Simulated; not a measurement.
# Zone-centre vibrations of P

P, orthorhombic, space group Cmce (No. 64), with a = 3.309 Å, b = 11.298 Å and c = 4.565 Å. Zone-centre modes computed with PBE from force constants that density-functional perturbation theory gave on 4 × 4 × 2 wavevectors (a plane-wave cutoff of 420 eV and 12 × 12 × 8 k-points), at the computed lattice constants. Each line is drawn with a width of 10 cm⁻¹, chosen for the plot; the lines are those of transverse modes, and the longitudinal ones of polar modes lie higher.

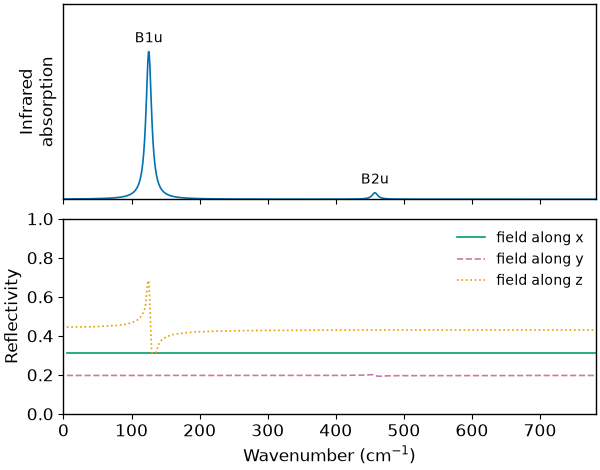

The primitive cell has four atoms, so there are 9 optical modes at the zone centre; they fall on nine frequencies. The strongest infrared line is the B1u one at 125.3 cm⁻¹. The reflectivity treats each mode as an oscillator whose damping is assumed to be 2 % of its frequency.

| frequency (cm⁻¹) | modes | infrared (strongest = 100) |
| --- | --- | --- |
| 125.3 | 1 | 100 |
| 186.5 | 1 | 0 |
| 222.3 | 1 | 0 |
| 340.4 | 1 | 0 |
| 411.8 | 1 | 0 |
| 420.6 | 1 | 0 |
| 421.7 | 1 | 0 |
| 451.1 | 1 | 0 |
| 457.5 | 1 | 4.4 |

Cost of the run (DFPT phonons, PBE, P, 4 atoms, k-mesh 12×12×8, cutoff 420 eV, q-mesh 4×4×2): 10 min of wall time on 8 threads of Arm Neoverse V1, shared host.
